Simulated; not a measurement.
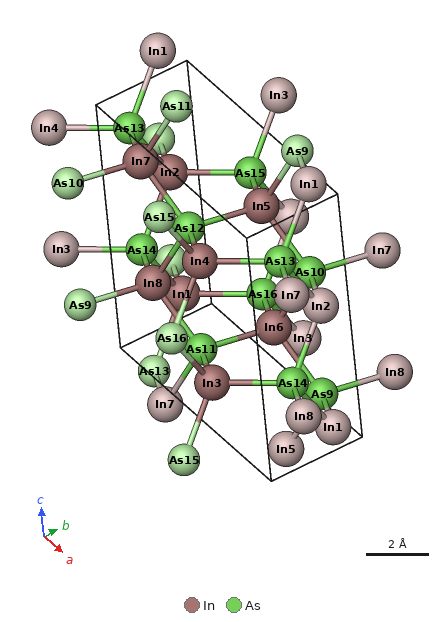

Fig. 1: The structure as given in the input (ball-and-stick view of the cell of the calculation, seen slightly off an axis; neighbours outside the cell are drawn fainter; atoms are numbered from 1 in the order of the input).

# Run report: InAs, geometry relaxation (part 1 of 2)

The run: geometry relaxation of InAs (P6₃mc, 16 atoms in the cell). Method and program: DFT PBE, scalar-relativistic, plane waves, PAW, no spin polarisation.

The structure derives from a Materials Project entry. It belongs to a series of runs on one base structure; here: 8 of 8 Sb sites taken by As, cell and atoms relaxed. Figures and captions count atoms from 1; the log counts them from 0 in places.

### The program's output
```
Engine: dft, x86_64-unknown-linux-gnu
Pseudopotentials: kind: paw
Pseudopotential: In, paw, valence charge 13, recommended cutoff 420 eV (normal), In.paw
Pseudopotential: As, paw, valence charge 15, recommended cutoff 420 eV (normal), As.paw
Functional definition: PBE
  parameter kappa = 0.804
  parameter beta = 0.06672455060314922
  exchange = pbe_x(kappa = kappa, mu = beta*pi^2/3)
  correlation = pbe_c(beta = beta)
Crystal: 16 atoms, lattice volume = 473.586 Å³
Basis set: ecut = 420 eV, 9249 PW (Γ), exchange–correlation on 120×120×120 points (8 copies of the dense FFT grid, shifted against one another)
Bands: 135, of which v1, the nominal top of the filled ones, is band 112 counted from 1 (111 counted from 0)
Symmetry: 16 space group operations
Space group: P63mc (ITA 186), of the structure as read, at distance tolerance 7.8e-5 Å
k-points: 46 of 216 (time reversal used)
Non-local potential: In, projectors of the file, l = 0: 2, l = 1: 2, l = 2: 2, l = 3: 2
Non-local potential: As, projectors of the file, l = 0: 2, l = 1: 2, l = 2: 3, l = 3: 1
PAW form: soft (Blöchl's): semilocal exchange-correlation on the pseudo side does not see the compensation charge
PAW one-centre angular grid: In, 590 points (default); XC on 64 Gauss nodes
PAW one-centre angular grid: As, 590 points (default); XC on 64 Gauss nodes
Initial density: superposition of atomic densities (neutral atoms: chi_scale 0, normalization atom), corrected by the library's trained network
Initial wavefunctions: pseudopotential atomic-orbital guess
Functional: x = pbe(κ = 0.804, μ = 0.2195149727645171), c = pbe(β = 0.06672455060314922)
SCF iter   1: F=—  HF=-83635.641132 eV  |F-HF|=—  |Δ(HF+E_count)|=         —  Δρ=2.21e-3  dr2=5.04e-2  ethr=1.77e-3  ⟨swp⟩=6.1  Hψ=22720  notcnv=0  defer=15
preconditioner: auto → Resta (q_TF=auto, 2.408 Å⁻¹)  ε∞=3.3  [insulator: Δε(μ)=0.571 eV  Ē_g=13.625 eV  σ=0.100 eV  W_gap=0.74  n_scr=110 (ndim 8)  ℏωp=20.5 eV  f_vac=0.116  D(μ)=0.23/eV (n_scr^D=0)  ε∞_Penn≈3.3]
SCF iter   2: F=—  HF=-83635.617618 eV  |F-HF|=—  |Δ(HF+E_count)|=   2.35e-2  Δρ=1.03e-3  dr2=8.12e-3  ethr=2.25e-5  ⟨swp⟩=2.0  Hψ=10489  notcnv=0  defer=22
SCF iter   3: F=—  HF=-83635.616408 eV  |F-HF|=—  |Δ(HF+E_count)|=   1.21e-3  Δρ=3.20e-4  dr2=9.85e-4  ethr=3.63e-6  ⟨swp⟩=2.7  Hψ=8752  notcnv=0  defer=22
SCF iter   4: F=—  HF=-83635.616703 eV  |F-HF|=—  |Δ(HF+E_count)|=   2.95e-4  Δρ=1.55e-4  dr2=1.75e-4  ethr=4.40e-7  ⟨swp⟩=2.0  Hψ=6668  notcnv=0  defer=22
SCF iter   5: F=—  HF=-83635.616838 eV  |F-HF|=—  |Δ(HF+E_count)|=   1.35e-4  Δρ=4.13e-5  dr2=1.27e-5  ethr=7.82e-8  ⟨swp⟩=2.0  Hψ=10637  notcnv=0  defer=22
SCF iter   6: F=—  HF=-83635.617009 eV  |F-HF|=—  |Δ(HF+E_count)|=   1.71e-4  Δρ=2.47e-5  dr2=2.35e-6  ethr=5.69e-9  ⟨swp⟩=2.0  Hψ=10637  notcnv=0  defer=22
SCF iter   7: F=—  HF=-83635.617013 eV  |F-HF|=—  |Δ(HF+E_count)|=   3.25e-6  Δρ=6.63e-6  dr2=1.82e-7  ethr=1.05e-9  ⟨swp⟩=2.0  Hψ=10621  notcnv=0  defer=22
SCF iter   8: F=-83635.617013 eV  HF=-83635.617013 eV  |F-HF|=1.22e-8  |Δ(HF+E_count)|=   1.38e-7  Δρ=1.64e-6  dr2=1.32e-8  ethr=4.46e-11  ⟨swp⟩=9.7  Hψ=27196  notcnv=0
SCF 1 converged in 8 iterations: F = -83635.617013 eV  dr2 = 1.32e-8
  greatest PAW one-centre occupation: 0.999 electrons in one spin orbital (limit 2), on the As atom at site 11 (counted from 0), in its partial waves of l = 2
relax step   1: F+E_penalty+E_count = -83635.61701268 eV  Δ(F+E_penalty+E_count) = +0.000e0 eV  max|allowed force component| = 3.735e-4 eV/Å  Δτ_max = 0.0000 Å  P = -0.012 GPa  Ω = 473.586 Å³  (8 SCF iters, dr2 threshold 1.00e-7 eV, accepted)
Initial density: handed on by an earlier stage of this run
Initial wavefunctions: pseudopotential atomic-orbital guess (no wavefunctions were taken with the density)
iter 1 solved again at ethr=4.56e-7 eV; its pass at ethr=3.10e-3 eV (dr2=1.02e-3 eV) is discarded
SCF iter   1: F=—  HF=-83635.616845 eV  |F-HF|=—  |Δ(HF+E_count)|=         —  Δρ=1.42e-6  dr2=1.32e-8  ethr=4.56e-7  ⟨swp⟩=2.3  Hψ=35613  notcnv=0
eigensolver tolerance schedule: the retry pair's looser diagonalisation over-reported the residual by 77613.53 of it (diagonalisation noise at an unbounded share of the residual, at the tolerance the schedule requests for it); recorded, not acted on — ethr = c·dr2/N_el stays at c = 1.0e-1
preconditioner: auto → Resta (q_TF=auto, 2.408 Å⁻¹)  ε∞=3.3  [insulator: Δε(μ)=0.604 eV  Ē_g=13.612 eV  σ=0.100 eV  W_gap=0.74  n_scr=110 (ndim 8)  ℏωp=20.5 eV  f_vac=0.107  D(μ)=0.23/eV (n_scr^D=0)  ε∞_Penn≈3.3]
SCF iter   2: F=—  HF=-83635.617013 eV  |F-HF|=—  |Δ(HF+E_count)|=   1.67e-4  Δρ=1.38e-6  dr2=6.64e-9  ethr=5.88e-12  ⟨swp⟩=4.2  Hψ=17586  notcnv=0
SCF iter   3: F=—  HF=-83635.617013 eV  |F-HF|=—  |Δ(HF+E_count)|=   5.38e-9  Δρ=4.78e-7  dr2=1.71e-9  ethr=2.96e-12  ⟨swp⟩=2.0  Hψ=9396  notcnv=0
SCF iter   4: F=-83635.617013 eV  HF=-83635.617013 eV  |F-HF|=1.22e-9  |Δ(HF+E_count)|=   4.39e-9  Δρ=2.12e-7  dr2=4.28e-10  ethr=1.00e-12  ⟨swp⟩=6.9  Hψ=22363  notcnv=0
SCF 2 converged in 4 iterations: F = -83635.617013 eV  dr2 = 4.28e-10
relax step   2: F+E_penalty+E_count = -83635.61701268 eV  Δ(F+E_penalty+E_count) = -8.615e-9 eV  max|allowed force component| = 3.750e-4 eV/Å  Δτ_max = 0.0000 Å  P = -0.012 GPa  Ω = 473.586 Å³  stress off target by 1.43e-2 GPa  SCF on the basis re-selected at this cell (its energy is not comparable with the rows above)  (4 SCF iters)
```

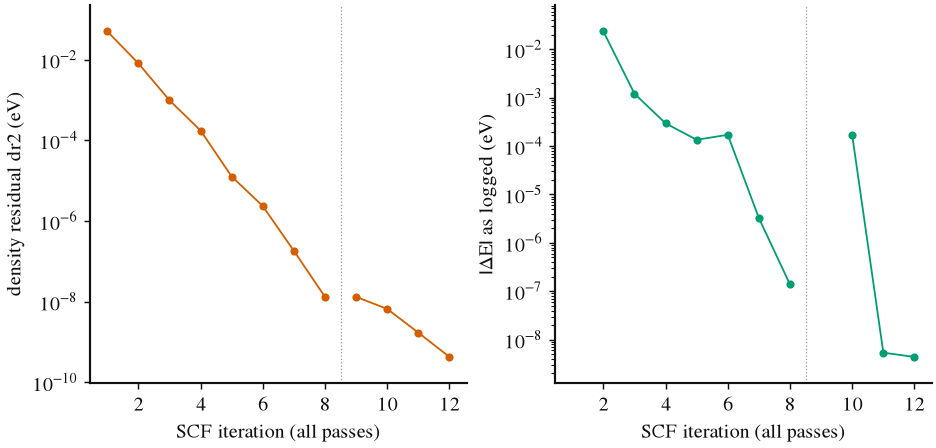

Fig. 2: Convergence of the self-consistent field: density residual dr2 and size of the energy change against the SCF iteration. The dotted lines part the SCF passes of the relaxation: geometry steps, rejected trials and re-solves on a re-selected basis. The passes take 8 and 4 iterations.

```
basis re-selected at this cell: Δ(F+E_penalty+E_count) = -8.615e-9 eV, ΔP = +0.000 GPa vs the last step (what re-selecting the basis moved, of the pressure what is left beyond the Pulay correction that the steps carried, after the strain that the cell walked since its last selection, with what the two solves' SCF thresholds leave and, on support functions, any second-order correction that the steps lacked; it is no measure of the basis error at this ecutwfc). This SCF's stress stands 1.43e-2 GPa from its target on what of the cell is left free (relax.cell.stress_tol is 1.50e-1 GPa) and its largest allowed force component is 3.75e-4 eV/Å (relax.f_tol is 1.50e-2 eV/Å): within both
SCF converged after 4 iterations
Free energy (F): -83635.617013 eV
Harris-Foulkes:  -83635.617013 eV  (|F-HF|=1.22e-9)
Internal energy: -83635.615870 eV  (E = F + TS)
E sigma→0 (E₀):  -83635.616441 eV
Entropy (-TS):   -0.001142 eV (-0.071 meV/atom)
Fermi energy:    7.057920 eV
--- Per-component energies (eV) ---
  E_band       = -2663.391535
  E_kinetic    = 2762.612558
  E_local      = -26985.753306  (includes V_loc(G=0)·N_el)
  E_nonlocal   = -2426.752528
  E_hartree    = 12993.016847
  E_xc         = -2350.760962
  E_vxc        = -1421.438693  (∫ρ·V_xc dr)
  E_paw        = -47925.467045  (= ΣΔE_a)
  E_vpaw       = -578.094771  (= ΣTr[D̂ρ^β])
  E_aug_tail   = 0.000276  (compensation charges beyond the density's cutoff)
  E_ewald      = -19702.511711
  E_smearing   = -0.001142  (= −TS)
  E_closure    = -0.000000  (closes the sum)
  Σ components = -83635.617013   (vs F -83635.617013, Δ=0.00e0)
--- Forces (eV/Å), atoms counted from 1 ---
  atom   1  In    -0.00000000     0.00011980    -0.00037485
  atom   2  In    -0.00000000     0.00011980    -0.00037485
  atom   3  In    -0.00000000     0.00011980    -0.00037485
  atom   4  In    -0.00000000     0.00011980    -0.00037485
  atom   5  In    -0.00000000    -0.00011980    -0.00037485
  atom   6  In     0.00000000    -0.00011980    -0.00037485
  atom   7  In    -0.00000000    -0.00011980    -0.00037485
  atom   8  In     0.00000000    -0.00011980    -0.00037485
  atom   9  As    -0.00000000     0.00009339     0.00037524
  atom  10  As     0.00000000     0.00009339     0.00037524
  atom  11  As     0.00000000     0.00009339     0.00037524
  atom  12  As    -0.00000000     0.00009339     0.00037524
  atom  13  As     0.00000000    -0.00009339     0.00037524
  atom  14  As    -0.00000000    -0.00009339     0.00037524
  atom  15  As    -0.00000000    -0.00009339     0.00037524
  atom  16  As     0.00000000    -0.00009339     0.00037524
  max |Σ_I F_I| component: 3.07e-6 eV/Å
--- Stress (GPa, compression-positive) ---
       -0.014261       0.000000       0.000000
        0.000000      -0.014191       0.000000
        0.000000       0.000000      -0.008933
  P = ⅓ Tr σ = -0.0125 GPa (-0.125 kbar)
--- Band table (eV; the first three rows and the last of 46) ---
  k-point 0: bands = ["-27.9287", "-27.9286", "-27.9285", "-27.9285", "-27.9285", "-27.9285", "-27.9285", "-27.9285", "-27.9273", "-27.9272", "-27.9272", "-27.9272", "-27.9272", "-27.9272", "-27.9271", "-27.9271", "-27.9271", "-27.9271", "-27.9270", "-27.9270", "-27.9270", "-27.9270", "-27.9270", "-27.9269", "-27.9214", "-27.9214", "-27.9214", "-27.9213", "-27.9213", "-27.9213", "-27.9213", "-27.9213", "-27.9212", "-27.9212", "-27.9212", "-27.9211", "-27.9211", "-27.9211", "-27.9211", "-27.9209", "-7.4405", "-7.4191", "-7.4191", "-7.4191", "-7.4191", "-7.3994", "-7.3950", "-7.3013", "-7.2983", "-7.2983", "-7.2826", "-7.2826", "-7.2757", "-7.2749", "-7.2647", "-7.2647", "-7.2647", "-7.2647", "-7.2588", "-7.2588", "-7.2588", "-7.2588", "-7.2456", "-7.2414", "-7.2241", "-7.2115", "-7.2114", "-7.2111", "-7.2111", "-7.2111", "-7.2111", "-7.2109", "-7.1983", "-7.1935", "-7.1935", "-7.1930", "-7.1930", "-7.1930", "-7.1930", "-7.1846", "-4.4832", "-3.2358", "-3.2166", "-2.9917", "-2.9917", "-2.9917", "-2.9917", "-2.7311", "1.4107", "1.5090", "1.5090", "1.5090", "1.5090", "1.5360", "2.1406", "3.8223", "4.8816", "5.2375", "5.3010", "5.3010", "5.3010", "5.3010", "5.3969", "5.3969", "5.3969", "5.3969", "6.0595", "6.0595", "6.0776", "6.4820", "6.9228", "7.0116", "7.0116", "7.6154", "8.3716", "8.3716", "8.3716", "8.3716", "8.6490", "8.9495", "10.1562", "10.1562", "10.1562", "10.1562", "10.6212", "10.7454", "10.7454", "11.0291", "11.6172", "12.1510", "12.2250", "12.2250", "12.5827", "13.3499", "13.3499"]
  k-point 1: bands = ["-27.9287", "-27.9286", "-27.9285", "-27.9285", "-27.9285", "-27.9285", "-27.9285", "-27.9285", "-27.9273", "-27.9272", "-27.9272", "-27.9272", "-27.9272", "-27.9272", "-27.9271", "-27.9271", "-27.9271", "-27.9271", "-27.9270", "-27.9270", "-27.9270", "-27.9270", "-27.9270", "-27.9269", "-27.9214", "-27.9214", "-27.9214", "-27.9213", "-27.9213", "-27.9213", "-27.9213", "-27.9213", "-27.9212", "-27.9212", "-27.9211", "-27.9211", "-27.9211", "-27.9211", "-27.9211", "-27.9210", "-7.4381", "-7.4176", "-7.4176", "-7.4176", "-7.4176", "-7.3984", "-7.3927", "-7.3057", "-7.2989", "-7.2961", "-7.2799", "-7.2798", "-7.2770", "-7.2757", "-7.2645", "-7.2645", "-7.2645", "-7.2645", "-7.2596", "-7.2596", "-7.2596", "-7.2596", "-7.2477", "-7.2442", "-7.2231", "-7.2123", "-7.2114", "-7.2109", "-7.2109", "-7.2109", "-7.2109", "-7.2101", "-7.2000", "-7.1949", "-7.1944", "-7.1944", "-7.1944", "-7.1944", "-7.1931", "-7.1855", "-4.4260", "-3.3842", "-3.1776", "-2.9947", "-2.9947", "-2.9947", "-2.9947", "-2.7231", "1.4408", "1.5574", "1.5574", "1.5574", "1.5574", "1.5608", "2.3904", "3.7586", "4.9412", "5.0243", "5.0243", "5.0243", "5.0243", "5.4206", "5.4840", "5.4840", "5.4840", "5.4840", "5.5072", "5.7536", "5.9480", "6.1309", "6.8444", "6.9405", "7.6479", "8.1490", "8.5982", "8.5982", "8.5982", "8.5982", "8.6827", "8.9471", "10.3417", "10.3417", "10.3417", "10.3417", "10.5856", "10.6773", "10.8729", "11.1536", "11.6204", "11.8426", "12.1278", "12.4356", "12.8809", "12.8809", "12.8809"]
```

The PBE cell relaxation behind this (16 atoms in its input) took 6.9 min (wall time) on 2 threads of AMD EPYC 7R43 (Zen 3), with a peak memory of 2.3 GiB. Command: `dft run input.yaml --threads 2 --pin off --max-ram 5120MiB --backend cpu --events-out ev --progress --plain --runs-dir out`. The host was shared, and the program was a development build.
